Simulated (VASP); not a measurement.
# Sr2TaGaO6: what each functional gives, and what it costs, part 4 of 5

Wanted: bands and gap of Sr2TaGaO6 from one functional after another. The start is a cell from a database of measured crystal structures.

VASP 6.6.1, plane waves and PAW; the level of theory is named at each step.

So far, least gap on mesh and path (eV): step 2 (bands, level LDA, k 4×4×4) 3.93; step 3 (bands, level r2SCAN, k 4×4×4) 4.53; step 4 (bands, level TB-mBJ, k 4×4×4) 5.28; step 5 (bands, level LAK, k 4×4×4) 4.77; step 6 (bands, level TPSS, k 4×4×4) 4.14.

## Step 8: Bands with HSE06, k 4×4×4

This step: HSE06; plane waves and PAW (Sr_sv, Ta_pv, Ga_d, O) (VASP 6.6.1).

HSE06 mixes in a quarter of exact exchange at short range, at far higher cost; in semiconductors this cures much of the gap error, while metals seldom gain.

INCAR

```
SYSTEM = Sr2TaGaO6
PREC = Accurate
ENCUT = 520
EDIFF = 1E-06
NELM = 100
ISMEAR = 0
SIGMA = 0.02
LREAL = .FALSE.
ALGO = Normal
LHFCALC = .TRUE.
AEXX = 0.25
GGA = PE
HFSCREEN = 0.2
LASPH = .TRUE.
NBANDS = 50
PRECFOCK = Fast
LORBIT = 11
LWAVE = .FALSE.
LCHARG = .FALSE.
KPAR = 8
```

POSCAR

```
Sr2TaGaO6
1.0
   -2.7876950000      2.7876950000      3.9474500000
    2.7876950000     -2.7876950000      3.9474500000
    2.7876950000      2.7876950000     -3.9474500000
Sr Ta Ga O
2 1 1 6
Direct
    0.7500000000      0.2500000000      0.5000000000
    0.2500000000      0.7500000000      0.5000000000
    0.5000000000      0.5000000000      0.0000000000
    0.0000000000      0.0000000000      0.0000000000
    0.2499000000      0.2499000000      0.0000000000
    0.7501000000      0.7501000000      0.0000000000
    0.2327000000      0.2671000000      0.4998000000
    0.2671000000      0.7673000000      0.0344000000
    0.7673000000      0.7329000000      0.5002000000
    0.7329000000      0.2327000000      0.9656000000
```

KPOINTS

```
Automatic mesh
0
Gamma
4 4 4
0 0 0
```

KPOINTS_OPT

```
Line mode
6
Line-mode
Reciprocal
  0.00000000   0.00000000   0.00000000 GAMMA
  0.00000000   0.00000000   0.50000000 X

  0.00000000   0.00000000   0.50000000 X
 -0.24936026   0.24936026   0.50000000 Y

 -0.24936026   0.24936026   0.50000000 Y
 -0.37468013   0.37468013   0.37468013 S

 -0.37468013   0.37468013   0.37468013 S
  0.00000000   0.00000000   0.00000000 GAMMA

  0.00000000   0.00000000   0.00000000 GAMMA
  0.50000000   0.50000000  -0.50000000 Z

  0.50000000   0.50000000  -0.50000000 Z
  0.37468013   0.62531987  -0.37468013 S1

  0.37468013   0.62531987  -0.37468013 S1
  0.00000000   0.50000000   0.00000000 N

  0.00000000   0.50000000   0.00000000 N
  0.25000000   0.25000000   0.25000000 P

  0.25000000   0.25000000   0.25000000 P
  0.50000000   0.50000000  -0.24936026 Y1

  0.50000000   0.50000000  -0.24936026 Y1
  0.50000000   0.50000000  -0.50000000 Z

  0.00000000   0.00000000   0.50000000 X
  0.25000000   0.25000000   0.25000000 P
```

PAW data sets: Sr_sv, Ta_pv, Ga_d and O (PBE family, release 64).

The run starts from files that an earlier step left in the folder.

The run is started by

```console
$ mpirun -np 8 vasp_std
```

The log of the run:

```text
[banner, memory and clock lines left out]
running    8 mpi-ranks, on    1 nodes
[...]
[... a notice as in an earlier step ...]

 LDA part: xc-table for (Slater+PW92), standard interpolation
 found WAVECAR, reading the header
 POSCAR, INCAR and KPOINTS ok, starting setup
[...]
reading WAVECAR
 the WAVECAR file was read successfully
 initial charge from wavefunction
 entering main loop
       N       E                     dE             d eps       ncg     rms          rms(c)
DAV:   1    -0.911416623691E+02   -0.91142E+02   -0.51217E+00  1990   0.211E+01    0.582E+00
DAV:   2    -0.910418396876E+02    0.99823E-01   -0.50453E-01  1912   0.718E+00    0.348E+00
DAV:   3    -0.910312065446E+02    0.10633E-01   -0.17741E-01  1846   0.238E+00    0.177E+00
DAV:   4    -0.910305111499E+02    0.69539E-03   -0.12676E-02  1792   0.732E-01    0.101E+00
[...]
DAV:   8    -0.910285978293E+02    0.20385E-04   -0.43546E-05  1920   0.410E-02    0.137E-01
DAV:   9    -0.910285929881E+02    0.48413E-05   -0.87552E-06  1712   0.209E-02    0.827E-02
DAV:  10    -0.910285922573E+02    0.73078E-06   -0.29389E-06  1416   0.127E-02
   1 F= -.91028592E+02 E0= -.91028592E+02  d E =-.151472E-43
 Start KPOINTS_OPT (optional k-point list driver)
k-point batch [1-14\66]
       N       E                     dE             ncg
DAV:   1     0.310503526941E+04   -0.20127E+05     1606
DAV:   2    -0.931778273656E+04   -0.12423E+05     1520
DAV:   3    -0.113678864660E+05   -0.20501E+04     1822
DAV:   4    -0.115262137491E+05   -0.15833E+03     1850
[...]
DAV:   8    -0.115336946612E+05   -0.32849E-03     2032
DAV:   9    -0.115336946754E+05   -0.14252E-04     1736
DAV:  10    -0.115336946762E+05   -0.74561E-06     1040
[...]
k-point batch [57-66\66]
       N       E                     dE             ncg
DAV:   1     0.106324257521E+05   -0.18489E+05     1140
DAV:   2     0.160552344474E+04   -0.90269E+04     1120
DAV:   3     0.199841031166E+03   -0.14057E+04     1286
DAV:   4     0.103623461675E+03   -0.96218E+02     1392
DAV:   5     0.991984485822E+02   -0.44250E+01     1640
DAV:   6     0.990196363015E+02   -0.17881E+00     1528
```

The job ended after 81 min (8 MPI ranks of Intel Xeon 6975P-C (Granite Rapids), shared host).

The run was cut off at its time limit.

More ranks or a longer limit would be the way on.

## Step 9: Bands with LDA + SOC

This step: LDA, spin-orbit coupling; plane waves and PAW (Sr_sv, Ta_pv, Ga_d, O) (VASP 6.6.1).

Spin-orbit coupling needs spinors and the noncollinear program, where each band holds one electron.

INCAR

```
SYSTEM = Sr2TaGaO6
PREC = Accurate
ENCUT = 520
EDIFF = 1E-06
NELM = 100
ISMEAR = 0
SIGMA = 0.02
LREAL = .FALSE.
ALGO = Normal
GGA = CA
LNONCOLLINEAR = .TRUE.
MAGMOM = 0 0 0 0 0 0 0 0 0 0 0 0 0 0 0 0 0 0 0 0 0 0 0 0 0 0 0 0 0 0
NBANDS = 100
GGA_COMPAT = .FALSE.
LASPH = .TRUE.
LSORBIT = .TRUE.
LMAXMIX = 4
LORBIT = 11
LWAVE = .FALSE.
LCHARG = .FALSE.
KPAR = 8
```

POSCAR is that of step 8.

KPOINTS

```
Automatic mesh
0
Gamma
5 5 5
0 0 0
```

Edit KPOINTS_OPT of step 8 so:

```diff
@@ -1,3 +1,3 @@
 Line mode
-6
+12
 Line-mode
```

The run is started by

```console
$ mpirun -np 8 vasp_ncl
```

The log of the run:

```text
[... set-up lines as in an earlier step ...]
 entering main loop
       N       E                     dE             d eps       ncg     rms          rms(c)
DAV:   1     0.107751677116E+04    0.10775E+04   -0.37415E+04  4796   0.201E+03
DAV:   2     0.100842271794E+03   -0.97667E+03   -0.90973E+03  4680   0.623E+02
DAV:   3    -0.821892831962E+02   -0.18303E+03   -0.17688E+03  5120   0.215E+02
DAV:   4    -0.952471291894E+02   -0.13058E+02   -0.12925E+02  5252   0.619E+01
[...]
DAV:  12    -0.846353570746E+02   -0.28822E-05   -0.27235E-04  5732   0.109E-01    0.359E-02
DAV:  13    -0.846353569438E+02    0.13082E-06   -0.35259E-05  6336   0.335E-02    0.148E-02
DAV:  14    -0.846353562781E+02    0.66563E-06   -0.39929E-06  5756   0.135E-02
   1 F= -.84635356E+02 E0= -.84635356E+02  d E =-.157698E-35  mag=    -0.0000    -0.0000    -0.0000
 Start KPOINTS_OPT (optional k-point list driver)
k-point batch [1-21\132]
       N       E                     dE             ncg
DAV:   1     0.937307586681E+04   -0.19901E+05     4788
DAV:   2    -0.105091299569E+05   -0.19882E+05     4688
DAV:   3    -0.140624061184E+05   -0.35533E+04     5032
DAV:   4    -0.143819880586E+05   -0.31958E+03     5856
[...]
DAV:   9    -0.144017898964E+05   -0.69349E-04     6204
DAV:  10    -0.144017899006E+05   -0.42000E-05     4132
DAV:  11    -0.144017899010E+05   -0.38896E-06     3268
[...]
k-point batch [127-132\132]
       N       E                     dE             ncg
DAV:   1     0.328577704390E+05   -0.96602E+04     1376
DAV:   2     0.272241947405E+05   -0.56336E+04     1328
DAV:   3     0.262149820084E+05   -0.10092E+04     1448
DAV:   4     0.261242321326E+05   -0.90750E+02     1680
[...]
DAV:   8     0.261182950813E+05   -0.29372E-03     1920
DAV:   9     0.261182950633E+05   -0.18023E-04     1784
DAV:  10     0.261182950624E+05   -0.88229E-06     1144
```

The job ended after 5.7 min (8 MPI ranks; peak memory 7.5 GiB; 46 min of CPU time).

From OUTCAR (step 9):

```text
  Total       -3.7589950     -3.7589950     -3.5547044      0.0000001      0.0000000      0.0000000
  in kB      -49.0812024    -49.0812024    -46.4137793      0.0000012      0.0000000      0.0000000
  external PRESSURE =     -48.1920614 kB  Pullay stress =       0.0000000 kB

 POSITION                                       TOTAL-FORCE (eV/Angst)
 -----------------------------------------------------------------------------------
     -0.00000      2.78770      1.97372         0.000000     -0.000000      0.000000
      2.78770     -0.00000      1.97372         0.000000     -0.000000      0.000000
      0.00000      0.00000      3.94745         0.000000     -0.000000     -0.000000
      0.00000      0.00000      0.00000         0.000000     -0.000000      0.000000
      0.00000      0.00000      1.97294         0.000000     -0.000000     -0.075332
      0.00000      0.00000      5.92196         0.000000     -0.000000      0.075332
      1.48919      1.29739      0.00000         0.011394     -0.091537      0.000000
      1.49030     -1.29851      3.94745         0.091537      0.011394     -0.000000
      1.29851      1.49030      3.94745        -0.011394      0.091537     -0.000000
      1.29739      4.08620      0.00000        -0.091537     -0.011394      0.000000
 -----------------------------------------------------------------------------------
    total drift:                               -0.000000     -0.000000      0.000000

  FREE ENERGIE OF THE ION-ELECTRON SYSTEM (eV)
  ---------------------------------------------------
  free  energy   TOTEN  =       -84.6353562781 eV

  energy  without entropy=      -84.6353562781  energy(sigma->0) =      -84.63535628

 magnetization (x)
# of ion       s       p       d       tot
------------------------------------------
    1        0.000  -0.000  -0.000  -0.000
    2        0.000  -0.000  -0.000  -0.000
    3        0.000  -0.000   0.000  -0.000
    4        0.000   0.000  -0.000  -0.000
    5       -0.000  -0.000   0.000  -0.000
    6       -0.000   0.000   0.000  -0.000
    7        0.000   0.000   0.000   0.000
    8        0.000  -0.000   0.000  -0.000
    9        0.000   0.000   0.000   0.000
   10        0.000  -0.000   0.000  -0.000
--------------------------------------------------
tot         -0.000  -0.000  -0.000  -0.000

 magnetization (y)
# of ion       s       p       d       tot
------------------------------------------
    1        0.000  -0.000   0.000  -0.000
    2        0.000  -0.000   0.000  -0.000
    3        0.000   0.000   0.000   0.000
    4        0.000   0.000   0.000   0.000
    5        0.000   0.000   0.000   0.000
    6        0.000   0.000   0.000   0.000
    7       -0.000   0.000   0.000  -0.000
    8       -0.000   0.000   0.000   0.000
    9       -0.000   0.000   0.000  -0.000
   10        0.000   0.000   0.000   0.000
--------------------------------------------------
tot         -0.000   0.000   0.000   0.000

 magnetization (z)
# of ion       s       p       d       tot
------------------------------------------
    1       -0.000   0.000  -0.000   0.000
    2       -0.000   0.000  -0.000   0.000
    3        0.000  -0.000  -0.000   0.000
    4        0.000  -0.000  -0.000  -0.000
    5       -0.000   0.000   0.000   0.000
    6       -0.000   0.000   0.000   0.000
    7        0.000   0.000   0.000   0.000
    8        0.000   0.000   0.000   0.000
    9        0.000   0.000   0.000   0.000
   10        0.000   0.000   0.000   0.000
--------------------------------------------------
tot          0.000   0.000  -0.000   0.000

[... 1 part as in an earlier step ...]

[... 2 further parts left out ...]
[key lines of the parts left out:]
E-fermi :   3.0548
```

At this level the cell is under a tension of 4.8 GPa, so at these settings it is away from equilibrium.

The electronic bands at the labelled points (eV, zero at the valence-band top; v1 is the highest filled band, c1 the lowest empty one):

| point | v4 | v3 | v2 | v1 | c1 | c2 | c3 | c4 |
| --- | --- | --- | --- | --- | --- | --- | --- | --- |
| Γ | -0.01 | -0.01 | 0.00 | 0.00 | 3.81 | 3.81 | 3.83 | 3.83 |
| X | -0.93 | -0.93 | -0.08 | -0.08 | 4.07 | 4.07 | 4.68 | 4.68 |
| Y | -0.55 | -0.55 | -0.53 | -0.53 | 4.42 | 4.42 | 4.59 | 4.59 |
| S | -0.75 | -0.75 | -0.30 | -0.30 | 4.23 | 4.23 | 4.79 | 4.79 |
| Γ | -0.01 | -0.01 | 0.00 | 0.00 | 3.81 | 3.81 | 3.83 | 3.83 |
| Z | -0.89 | -0.89 | -0.10 | -0.10 | 4.08 | 4.08 | 4.87 | 4.87 |
| S1 | -0.75 | -0.75 | -0.30 | -0.30 | 4.23 | 4.23 | 4.79 | 4.79 |
| N | -0.48 | -0.48 | -0.38 | -0.38 | 4.19 | 4.19 | 4.31 | 4.31 |
| P | -0.56 | -0.56 | -0.55 | -0.55 | 4.43 | 4.43 | 4.59 | 4.59 |
| Y1 | -0.55 | -0.55 | -0.53 | -0.53 | 4.42 | 4.42 | 4.59 | 4.59 |
| Z | -0.89 | -0.89 | -0.10 | -0.10 | 4.08 | 4.08 | 4.87 | 4.87 |
| jump to X | -0.93 | -0.93 | -0.08 | -0.08 | 4.07 | 4.07 | 4.68 | 4.68 |
| P | -0.56 | -0.56 | -0.55 | -0.55 | 4.43 | 4.43 | 4.59 | 4.59 |

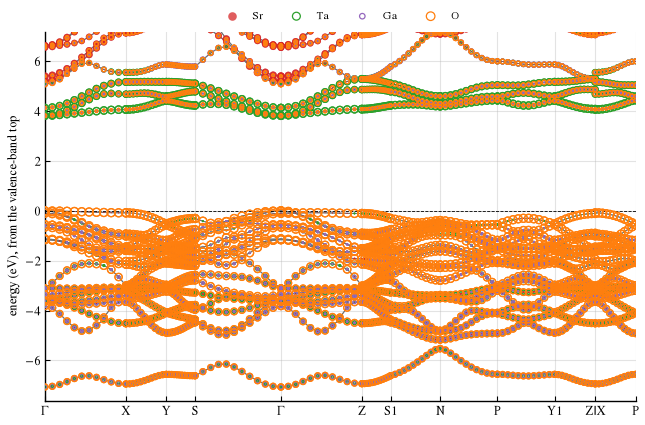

Electronic bands along the path; dots are coloured as in the legend, and their area grows with the weight.

The gap is 3.81 eV, direct at Γ. Against LDA that is -0.13 eV, on another mesh; this run took 3.8 times the core time.

[end of part 4 of 5]

[Lines on the potential files, build, host, timing and source positions are cut from VASP's logs without a mark.]

[Logs are printed without paths, hosts, clocks, repeated set-up lines and the standing remarks that a program may print on its own settings, such as how far it seeks lower states.]

[Hosts, paths, dates, database ids (printed as entryN), source tags and the programs' standing remarks are cut or masked in the printed files.]

[A measured line is paired with the nearest computed mode of its activity, which favours agreement.]

[In band tables of VASP the shares of atoms and orbitals are scaled to a sum of 1 inside the atoms' spheres.]
